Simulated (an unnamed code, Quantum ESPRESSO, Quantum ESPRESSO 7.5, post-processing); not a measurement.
# Charging Ag(100), 5 layers

How does the Fermi level of Ag(100), 5 layers move as charge is added against a counter-electrode?

Method: plane-wave DFT, PBE, GBRV ultrasoft pseudopotentials (geometry by the unnamed code with PAW datasets; geometry under PBE), in Quantum ESPRESSO 7.5.

The experiments to compare with:

For Ag (clean (100) face), “Anisotropic work function of elemental crystals” (2019, arxiv:1902.07811) quotes earlier work: work function (clean (100) face) 4.36 eV.

Most raw output is cut from this account.

## Step 1: Set-up

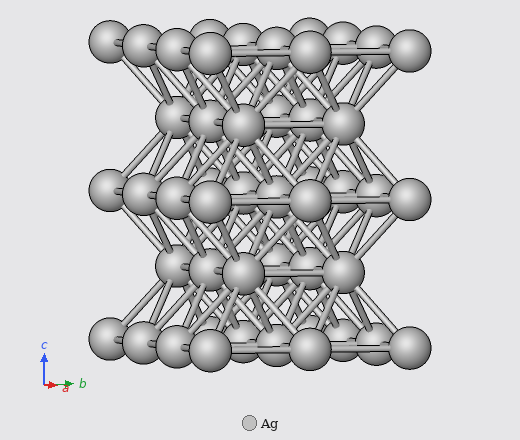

The starting structure, seen from the side, with the c axis up (silver light grey). 3×2×1 cells are drawn. Some periodic images of atoms are drawn too.

The cell holds 5 atoms: 5 Ag. Cell: a = 2.892 Å, b = 2.892 Å, c = 23.180 Å, α = 90.0°, β = 90.0°, γ = 90.0°. It derives from Ag. Vacuum lies along c.

## Step 2: Relaxation with the unnamed code

The geometry comes first, from a plane-wave PAW code, so that the later runs on this slab share one structure.

File input.yaml:

```yaml
crystal:
  lattice:
    - [2.8920667351, 0.0, 0.0]
    - [0.0, 2.8920667351, 0.0]
    - [0.0, 0.0, 23.18]
  atoms:
    - { symbol: Ag, position: [0.0, 0.0, 0.3235547886] }
    - { symbol: Ag, position: [0.5, 0.5, 0.4117773943] }
    - { symbol: Ag, position: [0.0, 0.0, 0.5] }
    - { symbol: Ag, position: [0.5, 0.5, 0.5882226057] }
    - { symbol: Ag, position: [0.0, 0.0, 0.6764452114] }
kpoints:
  mp_grid: { grid: [8, 8, 1] }
hamiltonian:
  xc: pbe
scf:
  occupations: { method: fermi_dirac, width: 0.1 }
  convergence: { dr2_threshold: 1.0e-08 }
efield:
  axis: 3
  dipole_correction: true
  ramp_position: 0.97
  ramp_width: 0.04
relax:
  f_tol: 0.01
  constraints: [{ sites: [0, 1, 2] }]
output:
  write_potential: true
  write_density: true
  volumetric_format: npy
```

Started as:

```bash
$ dft run input.yaml --threads 4 --pin off --max-ram 8192MiB --backend cpu --events-out ev --progress --plain --runs-dir out
```

Elapsed: 10 s, on 4 threads of Arm Neoverse V2, shared host; peak memory 0.55 GiB.

The steps of the relaxation:

```csv
step,energy less that of the first step (eV),largest force component (eV/Å)
1,0.0000,0.1051
2,-0.0064,0.0792
3,-0.0088,0.0037
```

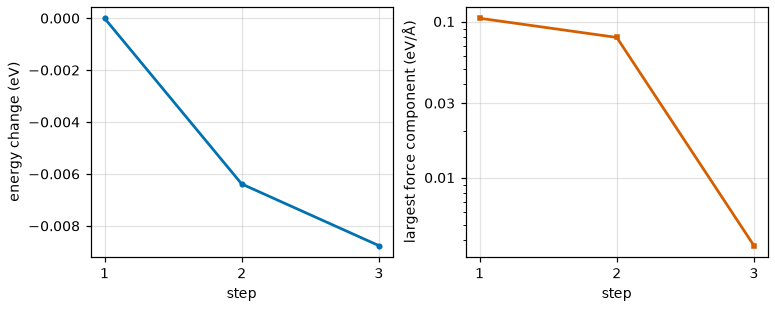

Energy and largest force along the relaxation.

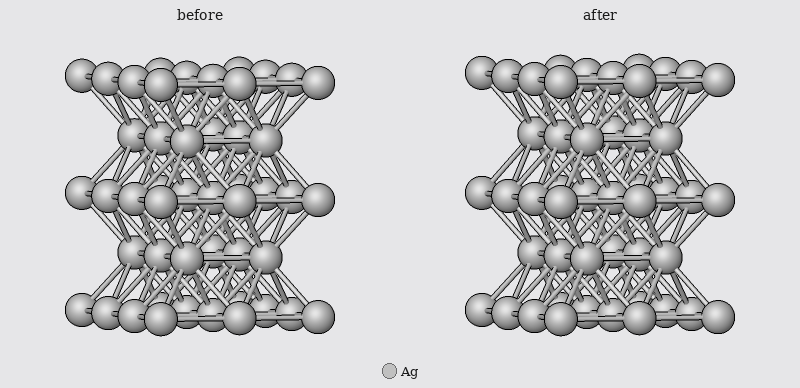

Before and after, at one scale.

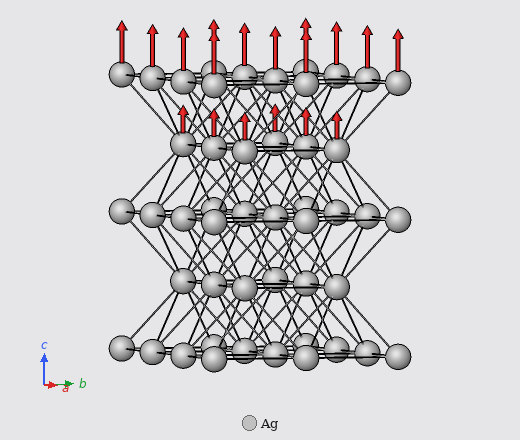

Displacements in the relaxation, exaggerated; the longest in the cell stands for 0.10 Å. 3×2×1 cells are drawn. Some periodic images of atoms are drawn too.

The atoms that moved most (Å):

```csv
atom,dx,dy,dz,length
Ag5,0.000,0.000,0.101,0.101
Ag4,0.000,0.000,0.067,0.067
```

The relaxation lowers the energy by 2 meV an atom. Held were the atoms numbered 1, 2 and 3; the forces quoted are those on the free ones.

Read from the output:

```
free energy                     : -37951.8940 eV
energy at zero smearing         : -37951.8699 eV
smearing term TS                : 0.04820 eV
Fermi energy                    : 5.270 eV
symmetry operations             : 8
work function of the upper face : 4.261 eV
work function of the lower face : 4.260 eV
dipole along the normal         : -4.14e-5 e·Å
```

## Step 3: Self-consistent run: charge -0.0251 e

ESM with bc3 puts vacuum below and a metal electrode at the cell's upper end, z = c/2, which holds the counter charge and sets the zero of potential. tot_charge counts missing electrons, so a negative value adds electrons. The energies and forces that the log prints for charged cells are not used here.

Level of this step: plane-wave DFT, PBE, GBRV ultrasoft pseudopotentials (Quantum ESPRESSO 7.5).

File q0.in:

```
&control
  prefix = 'q0'
  outdir = './out'
  pseudo_dir = './pseudo'
  calculation = 'scf'
  tprnfor = .true.
/
&system
  ibrav = 0
  nat = 5
  ntyp = 1
  ecutwfc = 40
  ecutrho = 200
  occupations = 'smearing'
  smearing = 'mv'
  degauss = 0.02
  assume_isolated = 'esm'
  esm_bc = 'bc3'
  tot_charge = -0.0251
/
&electrons
  conv_thr = 1e-08
  mixing_beta = 0.4
  electron_maxstep = 120
  mixing_mode = 'local-TF'
/
ATOMIC_SPECIES
  Ag  107.8682  ag_pbe_v1.4.uspp.F.UPF
CELL_PARAMETERS angstrom
  2.89206673510000 0.00000000000000 0.00000000000000
  0.00000000000000 2.89206673510000 0.00000000000000
  0.00000000000000 0.00000000000000 23.18000000000000
ATOMIC_POSITIONS crystal
  Ag  0.000000000000 0.000000000000 -0.157043908023
  Ag  0.500000000000 0.500000000000 -0.068821302323
  Ag  0.000000000000 0.000000000000 0.019401303377
  Ag  0.500000000000 0.500000000000 0.110498445381
  Ag  -0.000000000000 0.000000000000 0.200184546505
K_POINTS automatic
  8 8 1 0 0 0
```

Started as:

```bash
$ OMP_NUM_THREADS=1 mpirun -n 4 pw.x -nk 4 -in q0.in > q0.out
```

Read from the output:

```
Fermi energy                                                   : -1.405 eV
vacuum line at the lower end of the cell, over the Fermi level : 4.276 eV
slope of the potential above                                   : -0.5434 eV/Å
vacuum line at the upper end of the cell, over the Fermi level : 1.404 eV
```

The potential energy, planar mean oscillates, so the rows of the table below give means over windows of 2.09 Å about each position, cut where the curve ends. Its maxima inside the range that stand out by 2 % of the span (Å: eV): -2.7: -0.804, -0.6: -0.731, 1.5: -0.246, 3.6: -0.517, 6.7: 3.77. Its minima: -3.6: -18.9, -1.6: -19.2, 0.5: -19.0, 2.5: -19.2, 4.6: -19.0.

Electrostatic potential energy of an electron; zero at the Fermi level. The potential energy, planar mean by z; means over each step:

```csv
z (Å),"potential energy, planar mean (eV)"
-10.54,4.28
-8.46,4.28
-6.37,4.17
-4.28,-6.20
-2.19,-8.88
-0.10,-8.78
1.99,-8.44
4.08,-8.58
6.17,1.88
8.26,3.19
10.35,2.08
```

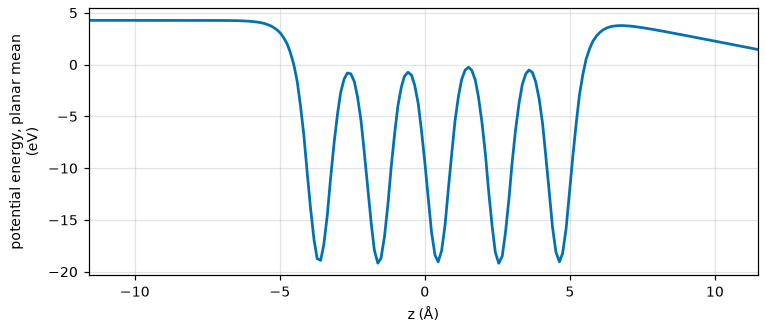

Potential energy, planar mean, plotted against z.

By routine:

```csv
routine,calls
PWSCF,1
electrons,1
c_bands,38
cegterg,152
h_psi,882
fftw,53344
vloc_psi,882
sum_band,38
mix_rho,38
calbec,1050
ffts,4604
h_psi:calbec,882
add_vuspsi,882
s_psi,882
```

The run needed 38 iterations to bring the estimated error under 1e-08 Ry.

Inside the slab this potential holds the local part of the pseudopotentials, which can be repulsive at the nuclei; only its value in the vacuum has a meaning of its own.

Gauss's law asks for a slope of 180.95 q/A = -0.543 eV/Å in the gap; the run gives -0.543.

## Step 4: Self-consistent run: charge -0.0125 e

The charge is stepped; where the run before has converged, its density is the start.

q1.in is the input of step 3 with these lines changed:

```diff
@@ -1,3 +1,3 @@
 &control
-  prefix = 'q0'
+  prefix = 'q1'
   outdir = './out'
@@ -18,3 +18,3 @@
   esm_bc = 'bc3'
-  tot_charge = -0.0251
+  tot_charge = -0.0125
 /
@@ -25,2 +25,3 @@
   mixing_mode = 'local-TF'
+  startingpot = 'file'
 /
```

Started as:

```bash
$ cp -r out/q0.save out/q1.save
$ OMP_NUM_THREADS=1 mpirun -n 4 pw.x -nk 4 -in q1.in > q1.out
```

Numbers from this step:

| Property | Result |
| --- | --- |
| Fermi energy | -2.825 eV |
| vacuum line at the lower end of the cell, over the Fermi level | 4.274 eV |
| slope of the potential above | -0.2706 eV/Å |
| vacuum line at the upper end of the cell, over the Fermi level | 2.825 eV |

The electrode's potential over the Fermi level goes from 1.404 to 2.825 eV, the far face's from 4.276 to 4.274 eV.

## Step 5: Ground state

q2.in is the input of step 4 with these lines changed:

```diff
@@ -1,3 +1,3 @@
 &control
-  prefix = 'q1'
+  prefix = 'q2'
   outdir = './out'
@@ -18,3 +18,3 @@
   esm_bc = 'bc3'
-  tot_charge = -0.0125
+  tot_charge = 0.0
 /
```

Started as:

```bash
$ cp -r out/q1.save out/q2.save
$ OMP_NUM_THREADS=1 mpirun -n 4 pw.x -nk 4 -in q2.in > q2.out
```

Read from the output:

- Fermi energy: -4.265 eV
- vacuum line at the lower end of the cell, over the Fermi level: 4.271 eV
- slope of the potential above: 5.94e-5 eV/Å
- vacuum line at the upper end of the cell, over the Fermi level: 4.265 eV

The run needed 17 iterations to bring the estimated error under 1e-08 Ry.

The electrode's potential over the Fermi level goes from 2.825 to 4.265 eV, the far face's from 4.274 to 4.271 eV.

## Step 6: SCF with pw.x: charge 0.0125 e

q3.in is the input of step 5 with these lines changed:

```diff
@@ -1,3 +1,3 @@
 &control
-  prefix = 'q2'
+  prefix = 'q3'
   outdir = './out'
@@ -18,3 +18,3 @@
   esm_bc = 'bc3'
-  tot_charge = 0.0
+  tot_charge = 0.0125
 /
```

Started as:

```bash
$ cp -r out/q2.save out/q3.save
$ OMP_NUM_THREADS=1 mpirun -n 4 pw.x -nk 4 -in q3.in > q3.out
```

Numbers from this step:

| Property | Result |
| --- | --- |
| Fermi energy | -5.729 eV |
| vacuum line at the lower end of the cell, over the Fermi level | 4.265 eV |
| slope of the potential above | 0.2708 eV/Å |
| vacuum line at the upper end of the cell, over the Fermi level | 5.729 eV |

The electrode's potential over the Fermi level goes from 4.265 to 5.729 eV, the far face's from 4.271 to 4.265 eV.

## Step 7: Ground state: charge 0.0251 e

q4.in is the input of step 6 with these lines changed:

```diff
@@ -1,3 +1,3 @@
 &control
-  prefix = 'q3'
+  prefix = 'q4'
   outdir = './out'
@@ -18,3 +18,3 @@
   esm_bc = 'bc3'
-  tot_charge = 0.0125
+  tot_charge = 0.0251
 /
```

Started as:

```bash
$ cp -r out/q3.save out/q4.save
$ OMP_NUM_THREADS=1 mpirun -n 4 pw.x -nk 4 -in q4.in > q4.out
```

This step gave:

```
Fermi energy                                                   : -7.224 eV
vacuum line at the lower end of the cell, over the Fermi level : 4.264 eV
slope of the potential above                                   : 0.5437 eV/Å
vacuum line at the upper end of the cell, over the Fermi level : 7.225 eV
```

The electrode's potential over the Fermi level goes from 5.729 to 7.225 eV, the far face's from 4.265 to 4.264 eV.

## Step 8: SCF with pw.x: charge 0.0502 e

q5.in is the input of step 7 with these lines changed:

```diff
@@ -1,3 +1,3 @@
 &control
-  prefix = 'q4'
+  prefix = 'q5'
   outdir = './out'
@@ -18,3 +18,3 @@
   esm_bc = 'bc3'
-  tot_charge = 0.0251
+  tot_charge = 0.0502
 /
```

Started as:

```bash
$ cp -r out/q4.save out/q5.save
$ OMP_NUM_THREADS=1 mpirun -n 4 pw.x -nk 4 -in q5.in > q5.out
```

Read from the output:

- Fermi energy: -10.25 eV
- vacuum line at the lower end of the cell, over the Fermi level: 4.267 eV
- slope of the potential above: 1.087 eV/Å
- vacuum line at the upper end of the cell, over the Fermi level: 10.25 eV

The electrode's potential over the Fermi level goes from 7.225 to 10.252 eV, the far face's from 4.264 to 4.267 eV.

Gauss's law asks for a slope of 180.95 q/A = 1.086 eV/Å in the gap; the run gives 1.087.

Each curve counts from the Fermi level of its own run.

The potential energy (potential at -0.0251 e) oscillates, so the rows of the table below give means over windows of 2.09 Å about each position, cut where the curve ends. Its maxima inside the range that stand out by 2 % of the span (Å: eV): -2.7: -0.804, -0.6: -0.731, 1.5: -0.246, 3.6: -0.517, 6.7: 3.77. Its minima: -3.6: -18.9, -1.6: -19.2, 0.5: -19.0, 2.5: -19.2, 4.6: -19.0.

The runs together. Potential energy against z; means over each step:

```csv
z (Å),potential at -0.0251 e (eV),potential at -0.0125 e (eV),potential at 0 e (eV),potential at 0.0125 e (eV),potential at 0.0251 e (eV),potential at 0.0502 e (eV)
-10.54,4.28,4.27,4.27,4.26,4.26,4.27
-8.46,4.28,4.27,4.27,4.26,4.26,4.27
-6.37,4.17,4.17,4.17,4.16,4.16,4.17
-4.28,-6.20,-6.20,-6.20,-6.20,-6.20,-6.20
-2.19,-8.88,-8.88,-8.88,-8.88,-8.88,-8.88
-0.10,-8.78,-8.78,-8.78,-8.78,-8.78,-8.78
1.99,-8.44,-8.44,-8.44,-8.44,-8.44,-8.43
4.08,-8.58,-8.57,-8.57,-8.56,-8.55,-8.53
6.17,1.88,1.96,2.05,2.14,2.25,2.49
8.26,3.19,3.71,4.25,4.82,5.41,6.64
10.35,2.08,3.16,4.27,5.39,6.55,8.91
```

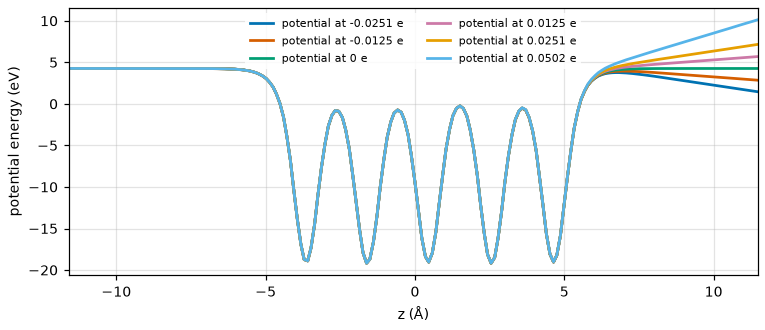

Potential energy against z.

## Step 9: Potential against charge, and the capacitance

Read from the output:

| Property | Result |
| --- | --- |
| mean capacitance (straight-line fit) | 1.629 μF/cm² |
| effective gap ε₀/C | 5.436 Å |

Table of electrode's potential less the Fermi level by charge of the slab:

```csv
charge of the slab (1e13 e/cm²),electrode's potential less the Fermi level (eV)
-3.00,1.40
-1.49,2.82
0.00,4.27
1.49,5.73
3.00,7.23
6.00,10.3
```

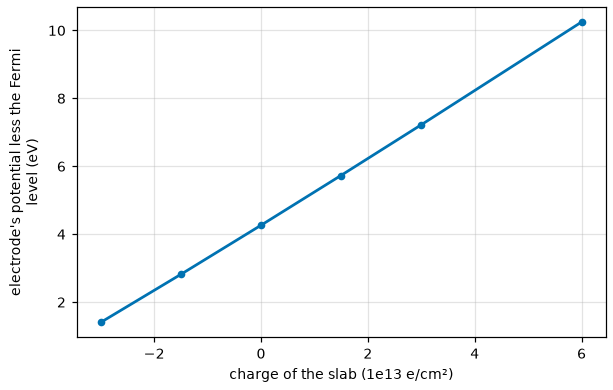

Electrode's potential less the Fermi level, plotted against charge of the slab.

Table of differential capacitance by charge of the slab:

```csv
charge of the slab (1e13 e/cm²),differential capacitance (μF/cm²)
-2.25,1.70
-0.75,1.66
0.75,1.64
2.25,1.61
4.50,1.59
```

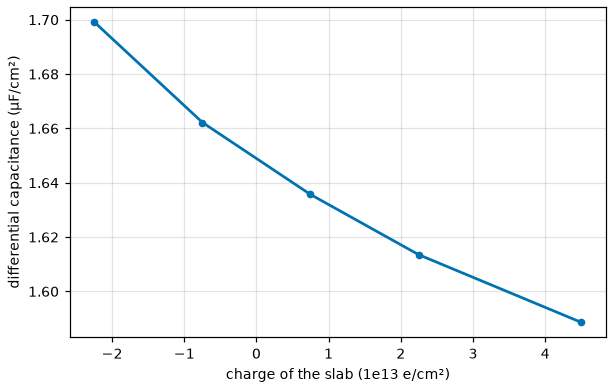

Differential capacitance against charge of the slab.

## Step 10: Self-consistent run: constant Fermi level -4.5 eV

GC-SCF turns the question round: the Fermi level is set (gcscf_mu, against the electrode) and the charge is found.

mu0.in is the input of step 8 with these lines changed:

```diff
@@ -1,3 +1,3 @@
 &control
-  prefix = 'q5'
+  prefix = 'mu0'
   outdir = './out'
@@ -18,10 +18,14 @@
   esm_bc = 'bc3'
-  tot_charge = 0.0502
+  lgcscf = .true.
+  gcscf_mu = -4.5
+  gcscf_conv_thr = 0.001
 /
 &electrons
-  conv_thr = 1e-08
-  mixing_beta = 0.4
-  electron_maxstep = 120
-  mixing_mode = 'local-TF'
-  startingpot = 'file'
+  conv_thr = 1e-09
+  mixing_beta = 0.2
+  electron_maxstep = 160
+  mixing_mode = 'TF'
+  diagonalization = 'rmm-davidson'
+  diago_rmm_conv = .false.
+  diago_full_acc = .true.
 /
```

Started as:

```bash
$ OMP_NUM_THREADS=1 mpirun -n 4 pw.x -nk 4 -in mu0.in > mu0.out
```

Read from the output:

* Fermi energy: -4.500 eV
* charge found by GC-SCF: 0.002031 e
* vacuum line at the lower end of the cell, over the Fermi level: 4.262 eV
* slope of the potential above: 0.04404 eV/Å
* vacuum line at the upper end of the cell, over the Fermi level: 4.500 eV

The potential energy, planar mean oscillates, so the rows of the table below give means over windows of 2.09 Å about each position, cut where the curve ends. Its maxima inside the range that stand out by 2 % of the span (Å: eV): -2.7: -0.807, -0.6: -0.735, 1.5: -0.244, 3.6: -0.503. Its minima: -3.6: -18.9, -1.6: -19.2, 0.5: -19.0, 2.5: -19.2, 4.6: -19.0.

Electrostatic potential energy of an electron; zero at the Fermi level. Table of potential energy, planar mean by z; means over each step:

```csv
z (Å),"potential energy, planar mean (eV)"
-10.54,4.26
-8.46,4.26
-6.37,4.16
-4.28,-6.21
-2.19,-8.89
-0.10,-8.78
1.99,-8.44
4.08,-8.57
6.17,2.06
8.26,4.34
10.35,4.45
```

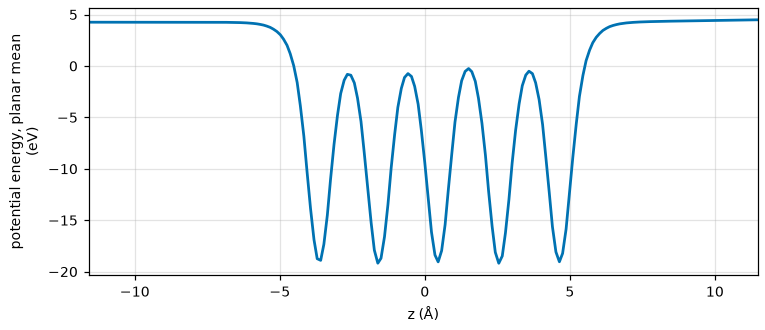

Potential energy, planar mean against z.

Gauss's law asks for a slope of 180.95 q/A = 0.044 eV/Å in the gap; the run gives 0.044.

## Step 11: SCF with pw.x: constant Fermi level -5.0 eV

mu1.in is the input of step 10 with these lines changed:

```diff
@@ -1,3 +1,3 @@
 &control
-  prefix = 'mu0'
+  prefix = 'mu1'
   outdir = './out'
@@ -19,3 +19,3 @@
   lgcscf = .true.
-  gcscf_mu = -4.5
+  gcscf_mu = -5.0
   gcscf_conv_thr = 0.001
```

Started as:

```bash
$ OMP_NUM_THREADS=1 mpirun -n 4 pw.x -nk 4 -in mu1.in > mu1.out
```

Numbers from this step:

* Fermi energy: -5.000 eV
* charge found by GC-SCF: 0.006311 e
* vacuum line at the lower end of the cell, over the Fermi level: 4.260 eV
* slope of the potential above: 0.1368 eV/Å
* vacuum line at the upper end of the cell, over the Fermi level: 5.001 eV

Gauss's law asks for a slope of 180.95 q/A = 0.137 eV/Å in the gap; the run gives 0.137.

## Step 12: Self-consistent run: between two electrodes with a field of 0.002 Ry/bohr

bc2 puts electrodes at both ends of the cell; esm_efield times the cell length sets the bias between them, and the slab stays neutral.

File bc2.in:

```
&control
  prefix = 'bc2'
  outdir = './out'
  pseudo_dir = './pseudo'
  calculation = 'scf'
  tprnfor = .true.
/
&system
  ibrav = 0
  nat = 5
  ntyp = 1
  ecutwfc = 40
  ecutrho = 200
  occupations = 'smearing'
  smearing = 'mv'
  degauss = 0.02
  assume_isolated = 'esm'
  esm_bc = 'bc2'
  esm_efield = 0.002
/
&electrons
  conv_thr = 1e-07
  mixing_beta = 0.4
  electron_maxstep = 120
  mixing_mode = 'local-TF'
/
ATOMIC_SPECIES
  Ag  107.8682  ag_pbe_v1.4.uspp.F.UPF
CELL_PARAMETERS angstrom
  2.89206673510000 0.00000000000000 0.00000000000000
  0.00000000000000 2.89206673510000 0.00000000000000
  0.00000000000000 0.00000000000000 23.18000000000000
ATOMIC_POSITIONS crystal
  Ag  0.000000000000 0.000000000000 -0.178614227264
  Ag  0.500000000000 0.500000000000 -0.090391621564
  Ag  0.000000000000 0.000000000000 -0.002169015864
  Ag  0.500000000000 0.500000000000 0.088928126140
  Ag  -0.000000000000 0.000000000000 0.178614227264
K_POINTS automatic
  8 8 1 0 0 0
```

Started as:

```bash
$ OMP_NUM_THREADS=1 mpirun -n 4 pw.x -nk 4 -in bc2.in > bc2.out
```

This step gave:

| Property | Result |
| --- | --- |
| Fermi energy | -3.670 eV |
| slope of the potential below | -0.1017 eV/Å |
| vacuum line at the lower end of the cell, over the Fermi level | 4.862 eV |
| slope of the potential above | -0.1012 eV/Å |
| vacuum line at the upper end of the cell, over the Fermi level | 3.671 eV |

[end of part 1 of 2]

[Logs are printed without paths, hosts, clocks, repeated set-up lines and the standing remarks that a program may print on its own settings, such as how far it seeks lower states.]

[Hosts, paths, dates, database ids (printed as entryN), source tags and the programs' standing remarks are cut or masked in the printed files.]

[Maps of the electrostatic potential energy from the unnamed code leave out the sawtooth potential of an applied field or a dipole correction, so their vacuum need not be flat; planar profiles and work functions include it.]
